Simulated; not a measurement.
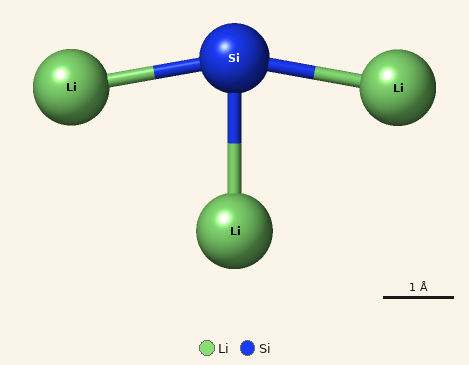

Figure 1. The structure as given in the input (ball-and-stick view, seen on its broad side). Sticks mark near contacts.

Single-point calculation, with input and output: Li3Si (charge −1)

System: Li3Si, charge −1.
Method: RKS PBE-D4/def2-TZVPD.

The geometry comes from this level: PBE-D4/def2-TZVP.

## Input
```yaml
crystal:
  periodic: [false, false, false]
  atoms:
    - {symbol: Li, position_ang: [0.091234, -1.298568, 2.008538]}
    - {symbol: Li, position_ang: [-0.355255, 1.859597, -1.464675]}
    - {symbol: Li, position_ang: [0.527565, -1.128027, -1.093524]}
    - {symbol: Si, position_ang: [-0.263534, 0.566999, 0.549671]}
basis:
  gaussian: {orbitals: def2-TZVPD, initial_orbitals: start.molden}
total_charge: -1
hamiltonian: {xc: pbe, dispersion: d4}
scf: {omitted_lower_state_checks: [starts]}
output: {orbitals: {seedname: orbitals}}
```

Hardware: 4 threads of Intel Xeon @ 2.50GHz, 180 GiB of memory available, shared host.

Launched with:
```bash
dft run in.yaml --threads 4 --pin off --events-out ev --progress --plain --max-ram 3916MiB
```

## Output
```
Functional definition: PBE
  name "PBE"
  cite "Perdew, Burke & Ernzerhof, Phys. Rev. Lett. 77, 3865 (1996) doi:10.1103/PhysRevLett.77.3865"
  parent pbe
  parameter kappa = 0.804
  parameter beta = 0.06672455060314922
  exchange = pbe_x(kappa = kappa, mu = beta*pi^2/3)
  correlation = pbe_c(beta = beta)
these checks for a lower state are left out or cut short: starts
770 factors; their error is unknown
mean field evaluation 1: about -8484.8238 eV, gradient 7.5e0 eV
mean field evaluation 2: about -8484.8732 eV, gradient 8.5e-2 eV
mean field evaluation 4: about -8484.8713 eV, gradient 9.0e-4 eV
mean field -8484.87133520 eV, -311.8132703161 hartree, gradient 1.4e-5 eV, S^2 0.000000; 0 other end points of the search recorded, 0 dependent functions left out
reference -8484.87137090 eV, -311.8132716280 hartree; 12, 12 occupied and 82, 82 virtual orbitals, 770 factors
Total energy: -8484.94792851 eV, -311.8160850686 hartree
Checks for a lower state left out: starts
```

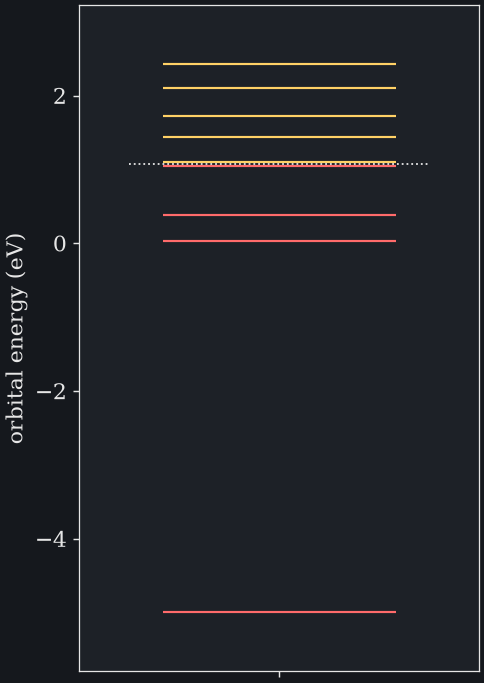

Figure 2. Orbital energies near the frontier; the dotted line parts filled from empty levels, and levels within 0.02 eV of each other stand side by side. Highest filled 1.04 eV, lowest empty 1.10 eV, 0.06 eV apart.

## Summary

```csv
quantity,value
outcome,converged
total energy,−8484.9479 eV
mean-field energy,−8484.8714 eV
dispersion energy,−0.0766 eV
SCF solution under orbital rotations,stable
HOMO,1.04 eV
LUMO,1.10 eV
wall time,3.5 s (CPU time 4.3 s)
peak memory,0.12 GiB
```

## Notes

The highest filled orbital lies above zero: either the extra electron isn't bound at this level, or the self-interaction error of the functional lifts the level.
